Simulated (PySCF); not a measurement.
# BeSn: geometry relaxation (part 1 of 2)

BeSn, multiplicity 3, computed with UKS-m06l/sbkjc, optimize (PySCF 2.14.0).

Figures and captions count atoms from 1; the log counts them from 0 in places.

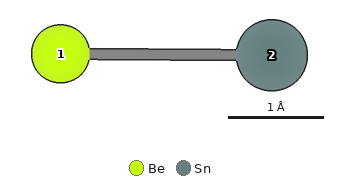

The structure as given in the input (ball-and-stick view, seen at an oblique angle; atoms are numbered from 1 in the order of the input). Sticks mark near contacts.

Key numbers:

- outcome: converged
- SCF energy at the first geometry: −4.364900 hartree
- ⟨S²⟩: 2.005
- hardware: 1 CPU thread, shared host
- wall time: 6.9 s

Input file:
```python
from pyscf import gto, dft
from pyscf.geomopt.geometric_solver import optimize

mol = gto.M(
    atom='Be 0 0 0; Sn 0 0 2.225',
    basis='sbkjc',
    ecp={'Be': 'sbkjc', 'Sn': 'sbkjc'},
    charge=0,
    spin=2,
    verbose=4,
)
mf = dft.UKS(mol, xc='m06l')
mf.kernel()
g = mf.nuc_grad_method()
g.grid_response = True
mol_eq = optimize(g.as_scanner(), maxsteps=30)
print('optimised geometry (angstrom)')
print(mol_eq.tostring('raw'))
print('orbital energies (hartree):', [e[max(0, n-3):n+3].round(4) for e, n in zip(mf.mo_energy, mol.nelec)])
```

Run as:
```bash
OMP_NUM_THREADS=1 python input.py
```

The program's output:
```
PySCF version 2.14.0

[INPUT] verbose = 4
[INPUT] num. atoms = 2
[INPUT] num. electrons = 6
[INPUT] charge = 0
[INPUT] spin (= nelec alpha-beta = 2S) = 2
[INPUT] symmetry False subgroup None
[INPUT] Mole.unit = angstrom
[INPUT] Symbol           X                Y                Z      unit          X                Y                Z       unit  Magmom
[INPUT]  1 Be     0.000000000000   0.000000000000   0.000000000000 AA    0.000000000000   0.000000000000   0.000000000000 Bohr   0.0
[INPUT]  2 Sn     0.000000000000   0.000000000000   2.225000000000 AA    0.000000000000   0.000000000000   4.204640627157 Bohr   0.0

nuclear repulsion = 1.90265963476854
number of shells = 8
number of NR pGTOs = 36
number of NR cGTOs = 16
basis = sbkjc
ecp = {'Be': 'sbkjc', 'Sn': 'sbkjc'}

******** <class 'pyscf.dft.uks.UKS'> ********
method = UKS
initial guess = minao
damping factor = 0
level_shift factor = 0
DIIS = <class 'pyscf.scf.diis.CDIIS'>
diis_start_cycle = 1
diis_space = 8
diis_damp = 0
SCF conv_tol = 1e-09
SCF conv_tol_grad = None
SCF max_cycles = 50
direct_scf = True
direct_scf_tol = 1e-13
number electrons alpha = 4  beta = 2
XC library pyscf.dft.libxc version 7.0.0
    S. Lehtola, C. Steigemann, M. J.T. Oliveira, and M. A.L. Marques.,  SoftwareX 7, 1–5 (2018)
XC functionals = m06l
    Y. Zhao and D. G. Truhlar.,  J. Chem. Phys. 125, 194101 (2006)
    Y. Zhao and D. G. Truhlar.,  J. Chem. Phys. 125, 194101 (2006)
    Y. Zhao and D. G. Truhlar.,  Theor. Chem. Acc. 120, 215 (2008)
radial grids:
    Treutler-Ahlrichs [JCP 102, 346 (1995); DOI:10.1063/1.469408] (M4) radial grids

becke partition: Becke, JCP 88, 2547 (1988); DOI:10.1063/1.454033
pruning grids: <function nwchem_prune>
grids dens level: 3
symmetrized grids: False
atomic radii adjust function: <function treutler_atomic_radii_adjust>
small_rho_cutoff = 0
Set gradient conv threshold to 3.16228e-05
tot grids = 35680
init E= -4.25259243622751
  alpha nocc = 4  HOMO = -0.0998381621440666  LUMO = -0.0669357146232595
  beta  nocc = 2  HOMO = -0.184129187962766  LUMO = -0.0998381621440672

WARN: HOMO -0.0998381621440666 >= LUMO -0.0998381621440672

cycle= 1 E= -4.32794931442152  delta_E= -0.0754  |g|= 0.115  |ddm|= 1.51
  alpha nocc = 4  HOMO = -0.175150268381295  LUMO = -0.131644957192176
  beta  nocc = 2  HOMO = -0.231075482302675  LUMO = -0.160132538701968
  HOMO = -0.175150268381  LUMO = -0.160132538702  gap/eV = 0.40865
cycle= 2 E= -4.14059456544248  delta_E= 0.187  |g|= 0.381  |ddm|= 1.18
  alpha nocc = 4  HOMO = -0.174506438896427  LUMO = -0.120235070854785
  beta  nocc = 2  HOMO = -0.216987600287836  LUMO = -0.143078720423927
  HOMO = -0.174506438896  LUMO = -0.143078720424  gap/eV = 0.85519
cycle= 3 E= -4.36385310562897  delta_E= -0.223  |g|= 0.0217  |ddm|= 0.835
  alpha nocc = 4  HOMO = -0.163421100109796  LUMO = -0.108906731303205
  beta  nocc = 2  HOMO = -0.204229350824211  LUMO = -0.130056654724063
  HOMO = -0.16342110011  LUMO = -0.130056654724  gap/eV = 0.90789
cycle= 4 E= -4.36445010301836  delta_E= -0.000597  |g|= 0.0161  |ddm|= 0.167
  alpha nocc = 4  HOMO = -0.165465254974984  LUMO = -0.109023776068839
  beta  nocc = 2  HOMO = -0.203633217772512  LUMO = -0.129160311000026
  HOMO = -0.165465254975  LUMO = -0.129160311  gap/eV = 0.98791
cycle= 5 E= -4.36489229131157  delta_E= -0.000442  |g|= 0.0019  |ddm|= 0.0436
  alpha nocc = 4  HOMO = -0.164214942443369  LUMO = -0.10689958896542
  beta  nocc = 2  HOMO = -0.201756860818673  LUMO = -0.12822871310397
  HOMO = -0.164214942443  LUMO = -0.128228713104  gap/eV = 0.97924
cycle= 6 E= -4.36489939914534  delta_E= -7.11e-06  |g|= 0.000707  |ddm|= 0.0102
  alpha nocc = 4  HOMO = -0.164184738427205  LUMO = -0.10701202893997
  beta  nocc = 2  HOMO = -0.201718274033011  LUMO = -0.127895519560979
  HOMO = -0.164184738427  LUMO = -0.127895519561  gap/eV = 0.98748
cycle= 7 E= -4.36490033437869  delta_E= -9.35e-07  |g|= 9.85e-05  |ddm|= 0.00324
  alpha nocc = 4  HOMO = -0.164193454944249  LUMO = -0.106985048077359
  beta  nocc = 2  HOMO = -0.201726555618312  LUMO = -0.127926579206559
  HOMO = -0.164193454944  LUMO = -0.127926579207  gap/eV = 0.98687
cycle= 8 E= -4.36490037012148  delta_E= -3.57e-08  |g|= 3.88e-05  |ddm|= 0.000989
  alpha nocc = 4  HOMO = -0.164195103210439  LUMO = -0.106958276777981
  beta  nocc = 2  HOMO = -0.201729463322592  LUMO = -0.127939148013872
  HOMO = -0.16419510321  LUMO = -0.127939148014  gap/eV = 0.98657
cycle= 9 E= -4.36490038094692  delta_E= -1.08e-08  |g|= 1.79e-05  |ddm|= 0.000352
  alpha nocc = 4  HOMO = -0.16419295642843  LUMO = -0.106931028709798
  beta  nocc = 2  HOMO = -0.201724684670886  LUMO = -0.127945520021812
  HOMO = -0.164192956428  LUMO = -0.127945520022  gap/eV = 0.98634
cycle= 10 E= -4.36490038730515  delta_E= -6.36e-09  |g|= 7.91e-06  |ddm|= 0.00041
  alpha nocc = 4  HOMO = -0.164191724173562  LUMO = -0.10691375971036
  beta  nocc = 2  HOMO = -0.201723533632504  LUMO = -0.127951676268234
  HOMO = -0.164191724174  LUMO = -0.127951676268  gap/eV = 0.98614
cycle= 11 E= -4.36490038835459  delta_E= -1.05e-09  |g|= 4.9e-07  |ddm|= 0.000238
  alpha nocc = 4  HOMO = -0.164191601930051  LUMO = -0.106912857570901
  beta  nocc = 2  HOMO = -0.201723339673784  LUMO = -0.127951845224625
  HOMO = -0.16419160193  LUMO = -0.127951845225  gap/eV = 0.98613
cycle= 12 E= -4.36490038835853  delta_E= -3.94e-12  |g|= 3.97e-08  |ddm|= 1.49e-05
  alpha nocc = 4  HOMO = -0.164191611284678  LUMO = -0.10691287044806
  beta  nocc = 2  HOMO = -0.201723355298058  LUMO = -0.1279518498088
  HOMO = -0.164191611285  LUMO = -0.127951849809  gap/eV = 0.98613
Extra cycle  E= -4.36490038835854  delta_E= -4.44e-15  |g|= 6.02e-08  |ddm|= 3.01e-07
converged SCF energy = -4.36490038835854  <S^2> = 2.0052716  2S+1 = 3.0035123
Create scanner for <class 'pyscf.grad.uks.Gradients'>
Create scanner for <class 'pyscf.dft.uks.UKS'>
input.py

Current date and time:

#|     Arguments passed to driver run_optimizer():      |#
customengine              <pyscf.geomopt.geometric_solver.PySCFEngine object>
logIni                    [file]
maxiter                   30
----------------------------------------------------------
Custom engine selected.
Bonds will be generated from interatomic distances less than 1.20 times sum of covalent radii
6 internal coordinates being used (instead of 6 Cartesians)
Internal coordinate system (atoms numbered from 1):
Distance 1-2
Translation-X 1-2
Translation-Y 1-2
Translation-Z 1-2
Rotation-A 1-2
Rotation-B 1-2
Rotation-C 1-2
<class 'geometric.internal.Distance'> : 1
<class 'geometric.internal.TranslationX'> : 1
<class 'geometric.internal.TranslationY'> : 1
<class 'geometric.internal.TranslationZ'> : 1
<class 'geometric.internal.RotationA'> : 1
<class 'geometric.internal.RotationB'> : 1
<class 'geometric.internal.RotationC'> : 1
> ===== Optimization Info: ====
> Job type: Energy minimization
> Maximum number of optimization cycles: 30
> Initial / maximum trust radius (Angstrom): 0.100 / 0.300
> Convergence Criteria:
> Will converge when all 5 criteria are reached:
>  |Delta-E| < 1.00e-06
>  RMS-Grad  < 3.00e-04
>  Max-Grad  < 4.50e-04
>  RMS-Disp  < 1.20e-03
>  Max-Disp  < 1.80e-03
> === End Optimization Info ===

Geometry optimization cycle 1
Cartesian coordinates (Angstrom)
 Atom        New coordinates             dX        dY        dZ
  Be   0.000000   0.000000   0.000000    0.000000  0.000000  0.000000
  Sn   0.000000   0.000000   2.225000    0.000000  0.000000  0.000000

WARN: Mole.unit (angstrom) is changed to Bohr

New geometry
   1 Be     0.000000000000   0.000000000000   0.000000000000 AA    0.000000000000   0.000000000000   0.000000000000 Bohr
   2 Sn     0.000000000000   0.000000000000   2.225000000000 AA    0.000000000000   0.000000000000   4.204640627157 Bohr

******** <class 'pyscf.scf.hf.UKS_Scanner'> ********
method = UKS_Scanner
initial guess = minao
damping factor = 0
level_shift factor = 0
DIIS = <class 'pyscf.scf.diis.CDIIS'>
diis_start_cycle = 1
diis_space = 8
diis_damp = 0
SCF conv_tol = 1e-09
SCF conv_tol_grad = None
SCF max_cycles = 50
direct_scf = True
direct_scf_tol = 1e-13
number electrons alpha = 4  beta = 2
XC library pyscf.dft.libxc version 7.0.0
    S. Lehtola, C. Steigemann, M. J.T. Oliveira, and M. A.L. Marques.,  SoftwareX 7, 1–5 (2018)
XC functionals = m06l
    Y. Zhao and D. G. Truhlar.,  J. Chem. Phys. 125, 194101 (2006)
    Y. Zhao and D. G. Truhlar.,  J. Chem. Phys. 125, 194101 (2006)
    Y. Zhao and D. G. Truhlar.,  Theor. Chem. Acc. 120, 215 (2008)
radial grids:
    Treutler-Ahlrichs [JCP 102, 346 (1995); DOI:10.1063/1.469408] (M4) radial grids

becke partition: Becke, JCP 88, 2547 (1988); DOI:10.1063/1.454033
pruning grids: <function nwchem_prune>
grids dens level: 3
symmetrized grids: False
atomic radii adjust function: <function treutler_atomic_radii_adjust>
small_rho_cutoff = 0
Set gradient conv threshold to 3.16228e-05
tot grids = 35680
init E= -4.36490038835854
  alpha nocc = 4  HOMO = -0.164191590518223  LUMO = -0.106912860222969
  beta  nocc = 2  HOMO = -0.201723348212959  LUMO = -0.127951851107037
  HOMO = -0.164191590518  LUMO = -0.127951851107  gap/eV = 0.98613
cycle= 1 E= -4.36490038835848  delta_E= 6.13e-14  |g|= 1.87e-07  |ddm|= 6.39e-07
  alpha nocc = 4  HOMO = -0.16419163052316  LUMO = -0.106912838345003
  beta  nocc = 2  HOMO = -0.20172335144519  LUMO = -0.127951858386418
  HOMO = -0.164191630523  LUMO = -0.127951858386  gap/eV = 0.98613
Extra cycle  E= -4.36490038835794  delta_E= 5.36e-13  |g|= 5.87e-07  |ddm|= 2.03e-06
converged SCF energy = -4.36490038835794  <S^2> = 2.0052716  2S+1 = 3.0035123

******** <class 'pyscf.grad.rhf.Gradients_Scanner'> for <class 'pyscf.scf.hf.UKS_Scanner'> ********
unit = Eh/Bohr
grid_response = True
--------------- UKS_Scanner gradients ---------------
         x                y                z
0 Be    -0.0000000000    -0.0000000000     0.0298650683
1 Sn     0.0000000000     0.0000000000    -0.0298650683
----------------------------------------------
cycle 1: E = -4.36490038836  dE = -4.3649  norm(grad) = 0.0422356
Step    0 : Gradient = 2.987e-02/2.987e-02 (rms/max) Energy = -4.3649003884
Hessian Eigenvalues: 5.00000e-02 5.00000e-02 5.00000e-02 ... 5.00000e-02 5.00000e-02 8.98176e-02

Geometry optimization cycle 2
Cartesian coordinates (Angstrom)
 Atom        New coordinates             dX        dY        dZ
  Be   0.000000   0.000000  -0.087978    0.000000  0.000000 -0.087978
  Sn  -0.000000  -0.000000   2.312978   -0.000000 -0.000000  0.087978
New geometry
   1 Be     0.000000000000   0.000000000000  -0.087977790101 AA    0.000000000000   0.000000000000  -0.166253928335 Bohr
   2 Sn    -0.000000000000  -0.000000000000   2.312977790101 AA   -0.000000000000  -0.000000000000   4.370894555492 Bohr

******** <class 'pyscf.scf.hf.UKS_Scanner'> ********
method = UKS_Scanner
initial guess = minao
damping factor = 0
level_shift factor = 0
DIIS = <class 'pyscf.scf.diis.CDIIS'>
diis_start_cycle = 1
diis_space = 8
diis_damp = 0
SCF conv_tol = 1e-09
SCF conv_tol_grad = None
SCF max_cycles = 50
direct_scf = True
direct_scf_tol = 1e-13
number electrons alpha = 4  beta = 2
XC library pyscf.dft.libxc version 7.0.0
    S. Lehtola, C. Steigemann, M. J.T. Oliveira, and M. A.L. Marques.,  SoftwareX 7, 1–5 (2018)
XC functionals = m06l
    Y. Zhao and D. G. Truhlar.,  J. Chem. Phys. 125, 194101 (2006)
    Y. Zhao and D. G. Truhlar.,  J. Chem. Phys. 125, 194101 (2006)
    Y. Zhao and D. G. Truhlar.,  Theor. Chem. Acc. 120, 215 (2008)
radial grids:
    Treutler-Ahlrichs [JCP 102, 346 (1995); DOI:10.1063/1.469408] (M4) radial grids

becke partition: Becke, JCP 88, 2547 (1988); DOI:10.1063/1.454033
pruning grids: <function nwchem_prune>
grids dens level: 3
symmetrized grids: False
atomic radii adjust function: <function treutler_atomic_radii_adjust>
small_rho_cutoff = 0
Set gradient conv threshold to 3.16228e-05
tot grids = 35680
init E= -4.34879839034398
  alpha nocc = 4  HOMO = -0.168699588550941  LUMO = -0.12513610830843
  beta  nocc = 2  HOMO = -0.213631190142978  LUMO = -0.137148292530161
  HOMO = -0.168699588551  LUMO = -0.13714829253  gap/eV = 0.85855
cycle= 1 E= -4.36864787725397  delta_E= -0.0198  |g|= 0.0131  |ddm|= 0.237
  alpha nocc = 4  HOMO = -0.155316136007865  LUMO = -0.114972342699837
  beta  nocc = 2  HOMO = -0.203824150507199  LUMO = -0.122362534206773
  HOMO = -0.155316136008  LUMO = -0.122362534207  gap/eV = 0.89671
cycle= 2 E= -4.3688618185465  delta_E= -0.000214  |g|= 0.00818  |ddm|= 0.115
  alpha nocc = 4  HOMO = -0.158958000556562  LUMO = -0.12003081262392
  beta  nocc = 2  HOMO = -0.206048938217351  LUMO = -0.125299039976673
  HOMO = -0.158958000557  LUMO = -0.125299039977  gap/eV = 0.91591
cycle= 3 E= -4.36897253876281  delta_E= -0.000111  |g|= 0.00434  |ddm|= 0.0363
  alpha nocc = 4  HOMO = -0.158719220704415  LUMO = -0.11985457227822
  beta  nocc = 2  HOMO = -0.206331975774319  LUMO = -0.125492448039296
  HOMO = -0.158719220704  LUMO = -0.125492448039  gap/eV = 0.90415
cycle= 4 E= -4.36900317576367  delta_E= -3.06e-05  |g|= 0.00199  |ddm|= 0.015
  alpha nocc = 4  HOMO = -0.158945696895717  LUMO = -0.119501532165049
  beta  nocc = 2  HOMO = -0.206506248289634  LUMO = -0.12564344239648
  HOMO = -0.158945696896  LUMO = -0.125643442396  gap/eV = 0.90620
cycle= 5 E= -4.36901338653146  delta_E= -1.02e-05  |g|= 0.000737  |ddm|= 0.00746
  alpha nocc = 4  HOMO = -0.159014703680726  LUMO = -0.12023941003068
  beta  nocc = 2  HOMO = -0.206656425378086  LUMO = -0.125430563289582
  HOMO = -0.159014703681  LUMO = -0.12543056329  gap/eV = 0.91387
cycle= 6 E= -4.36901912613206  delta_E= -5.74e-06  |g|= 0.000455  |ddm|= 0.00793
  alpha nocc = 4  HOMO = -0.159102221935257  LUMO = -0.120916495922613
  beta  nocc = 2  HOMO = -0.20679420514471  LUMO = -0.124959398705212
  HOMO = -0.159102221935  LUMO = -0.124959398705  gap/eV = 0.92907
cycle= 7 E= -4.36902445222486  delta_E= -5.33e-06  |g|= 0.000169  |ddm|= 0.013
  alpha nocc = 4  HOMO = -0.15911746662725  LUMO = -0.121279891286299
  beta  nocc = 2  HOMO = -0.206805930615587  LUMO = -0.124637965501881
  HOMO = -0.159117466627  LUMO = -0.124637965502  gap/eV = 0.93824
cycle= 8 E= -4.36902533286788  delta_E= -8.81e-07  |g|= 4.3e-05  |ddm|= 0.00755
  alpha nocc = 4  HOMO = -0.159135770978094  LUMO = -0.121293720242956
  beta  nocc = 2  HOMO = -0.206827810937444  LUMO = -0.124617811449214
  HOMO = -0.159135770978  LUMO = -0.124617811449  gap/eV = 0.93928
cycle= 9 E= -4.36902533963784  delta_E= -6.77e-09  |g|= 4.58e-06  |ddm|= 0.00054
  alpha nocc = 4  HOMO = -0.159133970566202  LUMO = -0.121295592440052
  beta  nocc = 2  HOMO = -0.206824731574182  LUMO = -0.124617812041923
  HOMO = -0.159133970566  LUMO = -0.124617812042  gap/eV = 0.93923
cycle= 10 E= -4.36902533968682  delta_E= -4.9e-11  |g|= 3.82e-07  |ddm|= 3.97e-05
  alpha nocc = 4  HOMO = -0.159134273679627  LUMO = -0.121296263405754
  beta  nocc = 2  HOMO = -0.206825131226687  LUMO = -0.124618255966889
  HOMO = -0.15913427368  LUMO = -0.124618255967  gap/eV = 0.93923
Extra cycle  E= -4.36902533968715  delta_E= -3.35e-13  |g|= 5.02e-07  |ddm|= 3.34e-06
converged SCF energy = -4.36902533968715  <S^2> = 2.0160952  2S+1 = 3.010711

******** <class 'pyscf.grad.rhf.Gradients_Scanner'> for <class 'pyscf.scf.hf.UKS_Scanner'> ********
unit = Eh/Bohr
grid_response = True
--------------- UKS_Scanner gradients ---------------
         x                y                z
0 Be    -0.0000000000    -0.0000000000    -0.0014660445
1 Sn     0.0000000000     0.0000000000     0.0014660445
```

Hardware used: one thread of Arm Neoverse V1. The machine was shared with other jobs.
